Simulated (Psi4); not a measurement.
**C4H4 (1-buten-3-yne): HF/cc-pVDZ**

What is the energy change on altering one bond length of C4H4 (1-buten-3-yne) at HF/cc-pVDZ? 

Program for the calculation: Psi4 1.11.

**Experimental background.**

From NIST CCCBDB, for the gas: dipole moment 0.22 D.

How close the calculation comes is told below.

### Step 1. The system as given

C4H4 has 8 atoms, charge 0, and is taken as a singlet. SMILES: `C#CC=C`. The coordinates come from a PBE0-D4/def2-TZVP relaxation.

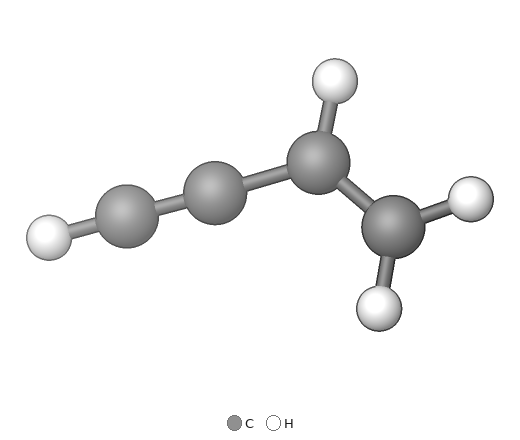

The structure, seen from a chosen angle (carbon grey, hydrogen white).

### Step 2. Energy and forces at HF/cc-pVDZ

c4h4.inp

```
memory 2200 mb

molecule {
  0 1
  C     -1.091410     1.580200    -0.894340
  C     -0.344360     0.836000    -0.315100
  C      0.557310    -0.009980     0.378930
  C      0.447630    -1.336260     0.433930
  H     -1.757270     2.231190    -1.409380
  H      1.379720     0.485740     0.888310
  H      1.169620    -1.929270     0.981270
  H     -0.361240    -1.857610    -0.063610
  symmetry c1
}

set {
  basis cc-pVDZ
  puream true
  e_convergence 1e-09
  d_convergence 1e-08
  scf_type pk
}

e, wfn = gradient("hf", return_wfn=True)
oeprop(wfn, "MAYER_INDICES", "MULLIKEN_CHARGES", "DIPOLE")
```

Command:

```bash
psi4 c4h4.inp c4h4.out -n 1
```

c4h4.out:

```text
[...]
  Running in c1 symmetry.
[...]
  Nuclear repulsion =   90.450175795155275
[...]
  Multiplicity = 1
[...]
  Nalpha       = 14
  Nbeta        = 14
[...]
    Number of basis functions: 76
[...]
   @RHF iter   1:  -153.65462459907764   -9.79892e-01   3.98547e-03 DIIS/ADIIS
[...]
   @RHF iter  13:  -153.72119409225002   -2.47269e-12   5.34615e-09 DIIS
[...]
    Orbital Energies [Eh]
    ---------------------
    Doubly Occupied:
       1A    -11.264271     2A    -11.252614     3A    -11.242862
       4A    -11.235936     5A     -1.093140     6A     -1.004799
       7A     -0.841685     8A     -0.719032     9A     -0.671341
      10A     -0.621197    11A     -0.538430    12A     -0.464054
      13A     -0.393604    14A     -0.342365
[...]
  @RHF Final Energy:  -153.72119409225002
   => Energetics <=
    Nuclear Repulsion Energy =             90.4501757951552747
    One-Electron Energy =                -384.9720785129838418
    Two-Electron Energy =                 140.8007086255785225
    Total Energy =                       -153.7211940922500162
[...]
  -Total Gradient:
     Atom            X                  Y                   Z
    ------   -----------------  -----------------  -----------------
       1       -0.011718402077     0.011741231706    -0.009094732913
       2        0.023867163360    -0.022600359650     0.018384249460
       3       -0.013333360886     0.016901247991    -0.010689341510
       4        0.000080058293    -0.006958109018     0.000731136977
       5       -0.000345995969     0.000310958837    -0.000263113505
       6        0.001671756967     0.001141927351     0.001028763716
       7        0.000503207331    -0.000404496979     0.000373962548
       8       -0.000724427018    -0.000132400237    -0.000470924774
[...]
 Multipole Moments:
 ------------------------------------------------------------------------------------
     Multipole            Electronic (a.u.)      Nuclear  (a.u.)        Total (a.u.)
 ------------------------------------------------------------------------------------
 L = 1.  Multiply by 2.5417464519 to convert [e a0] to [Debye]
 Dipole X            :         -0.6638018            0.7451945            0.0813926
 Dipole Y            :          1.6898262           -1.8506709           -0.1608448
 Dipole Z            :         -0.6150481            0.6859619            0.0709138
 Magnitude           :                                                    0.1937126
[...]
  Mulliken Charges: (a.u.)
   Center  Symbol    Alpha    Beta     Spin     Total
       1     C     3.16463  3.16463  0.00000 -0.32927
       2     C     2.86279  2.86279  0.00000  0.27442
       3     C     3.08904  3.08904  0.00000 -0.17809
       4     C     2.99251  2.99251  0.00000  0.01498
       5     H     0.47659  0.47659  0.00000  0.04682
       6     H     0.47053  0.47053  0.00000  0.05895
       7     H     0.47126  0.47126  0.00000  0.05749
       8     H     0.47265  0.47265  0.00000  0.05471
   Total alpha = 14.00000, Total beta = 14.00000, Total charge = -0.00000
[...]
```

Wall time 18 s (1 thread of Intel Xeon at 2.50GHz (Skylake/Cascade Lake), shared host); peak memory 0.27 GiB.

### Step 3. The distorted shape: a single-point energy at HF/cc-pVDZ

c4h4.json

```json
{
 "schema_name": "qcschema_input",
 "schema_version": 1,
 "molecule": {
  "schema_name": "qcschema_molecule",
  "schema_version": 2,
  "symbols": ["C", "C", "C", "C", "H", "H", "H", "H"],
  "geometry": [-1.87369558, 2.8015889, -1.54404419, -0.46197568, 1.39525472, -0.44943923, 1.24193368, -0.20341579, 0.86208739, 1.03466852, -2.70972175, 0.96602233, -3.32075903, 4.21633803, -2.66334221, 2.79606334, 0.73335925, 1.82467608, 2.39903188, -3.83034824, 2.00034502, -0.49387425, -3.69493047, 0.02580799],
  "molecular_charge": 0,
  "molecular_multiplicity": 1,
  "fix_symmetry": "c1"
 },
 "driver": "energy",
 "model": {
  "method": "scf",
  "basis": "cc-pVDZ"
 },
 "keywords": {
  "puream": true,
  "e_convergence": 1e-09,
  "d_convergence": 1e-08,
  "scf_type": "pk",
  "scf_properties": ["LOWDIN_CHARGES", "MAYER_INDICES", "DIPOLE"]
 }
}
```

Command:

```bash
psi4 --qcschema c4h4.json -n 1 --memory 2200MB
```

stdout:

```text
[...]
  Running in c1 symmetry.
[...]
  Nuclear repulsion =   89.899817026839273
[...]
  Multiplicity = 1
[...]
  Nalpha       = 14
  Nbeta        = 14
[...]
    Number of basis functions: 76
[...]
   @RHF iter   1:  -153.63610064194540   -1.02530e+00   4.07476e-03 ADIIS/DIIS
[...]
   @RHF iter  13:  -153.70556092604517   -6.79279e-12   6.62882e-09 DIIS
[...]
    Orbital Energies [Eh]
    ---------------------
    Doubly Occupied:
       1A    -11.263622     2A    -11.251600     3A    -11.249400
       4A    -11.240910     5A     -1.092035     6A     -1.001693
       7A     -0.837675     8A     -0.694928     9A     -0.646725
      10A     -0.617446    11A     -0.537194    12A     -0.463280
      13A     -0.392806    14A     -0.341477
[...]
  @RHF Final Energy:  -153.70556092604517
   => Energetics <=
    Nuclear Repulsion Energy =             89.8998170268392727
    One-Electron Energy =                -383.9491725196884886
    Two-Electron Energy =                 140.3437945668040356
    Total Energy =                       -153.7055609260451661
[...]
 Multipole Moments:
 ------------------------------------------------------------------------------------
     Multipole            Electronic (a.u.)      Nuclear  (a.u.)        Total (a.u.)
 ------------------------------------------------------------------------------------
 L = 1.  Multiply by 2.5417464519 to convert [e a0] to [Debye]
 Dipole X            :         -0.6223357            0.6588034            0.0364678
 Dipole Y            :          1.6526450           -1.7662085           -0.1135635
 Dipole Z            :         -0.5833010            0.6191386            0.0358376
 Magnitude           :                                                    0.1245428
[...]
```

The result, in JSON:

```text
{
 "driver": "energy",
 "model": {
  "method": "scf",
  "basis": "cc-pVDZ"
 },
 "success": true,
 "return_result": -153.70556092604517,
 "properties": {
  "calcinfo_nbasis": 76,
  "calcinfo_nmo": 76,
  "calcinfo_nalpha": 14,
  "calcinfo_nbeta": 14,
  "calcinfo_natom": 8,
  "nuclear_repulsion_energy": 89.89981702683927,
  "return_energy": -153.70556092604517,
  "scf_one_electron_energy": -383.9491725196885,
  "scf_two_electron_energy": 140.34379456680404,
  "scf_dipole_moment": [0.0364677587150295, -0.11356350722649955, 0.03583758532693904],
  "scf_total_energy": -153.70556092604517,
  "scf_iterations": 13
 }
}
```

It took 8.4 s on 1 thread of Intel Xeon at 2.50GHz (Skylake/Cascade Lake), shared host; peak memory 0.27 GiB.

### Step 4. Results

At HF/cc-pVDZ:

```
                                                         quantity          value
                                        first shape: total energy  -153.72119 Eh
                                       first shape: dipole moment         0.49 D
                                         first shape: HOMO energy       -9.32 eV
                                         first shape: LUMO energy        3.16 eV
                                       first shape: HOMO–LUMO gap       12.48 eV
                            first shape: largest force on an atom     1.937 eV/Å
                                    distorted shape: total energy  -153.70556 Eh
                                   distorted shape: dipole moment         0.32 D
                                     distorted shape: HOMO energy       -9.29 eV
                                     distorted shape: LUMO energy        3.20 eV
                                   distorted shape: HOMO–LUMO gap       12.49 eV
energy change with the C1–H5 bond stretched from 1.064 to 1.224 Å       0.425 eV
```

**Reading.** With the C1–H5 bond stretched from 1.064 to 1.224 Å the energy rises by 0.43 eV (9.8 kcal/mol). The first shape isn't relaxed at this level, so the change isn't measured from a minimum. The largest force (first shape) is 1.94 eV/Å: the shape isn't a stationary point for this species at this level. Mulliken charges (first shape) run from -0.33 on C1 to +0.27 on C2. The measured dipole moment is 0.22 D (NIST CCCBDB); the computed value is 0.27 D (124 %) too high.
